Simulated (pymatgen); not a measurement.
# SbNS₂F₆ seen with X-rays and with neutrons

SbNS₂F₆ (space group C2/m, No. 12), a = 9.810 Å, b = 6.933 Å, c = 5.512 Å and β = 91.7° (computed by DFT). Both patterns were computed from this one structure by kinematic theory, for X-rays of 0.6199 Å and neutrons of 1.225 Å (nuclear scattering alone). The axis d doesn’t depend on the wavelength, so lines of the same planes stand at the same place.

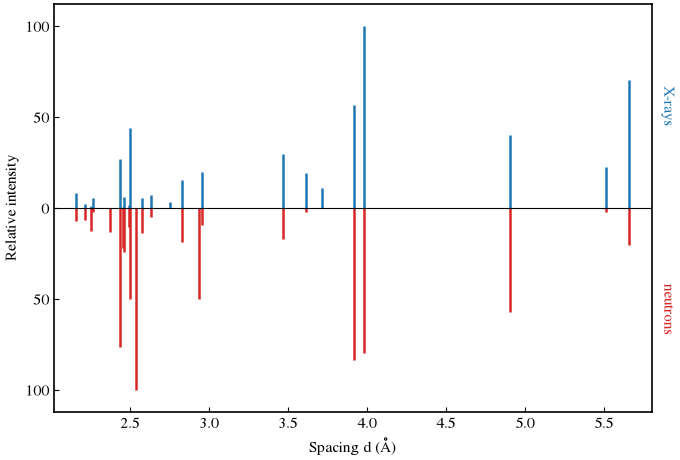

In the range that both cover, (111̄) (d = 3.982 Å) is the strongest line with X-rays and (221̄) (d = 2.535 Å) with neutrons. (202̄) goes from 27 % with X-rays to 77 % with neutrons. (110) goes from 70 % with X-rays to 21 % with neutrons. X-rays scatter from electrons, so Sb with 51 of them outweighs N with 7, and the atoms' scattering falls off towards small d. Neutrons scatter from nuclei, without such a fall-off, and with scattering lengths that have nothing to do with the number of electrons: 5.6 fm for Sb, 2.8 fm for S, 5.7 fm for F and 9.4 fm for N. The X-ray pattern was computed with B factors of 0.4 to 0.6 Å², the neutron pattern with the atoms at rest. Both patterns are scaled to their strongest line in the range shown, and some weak lines are left out. The structure is taken as given: this run doesn't tell whether it is the form that the compound takes at room conditions.

What the underlying runs cost (pymatgen, SbS2NF6), all on 1 thread of Arm Neoverse V1, shared host:

| run | wall time |
| --- | --- |
| X-ray powder pattern | 1.6 s |
| neutron powder pattern | 1.8 s |
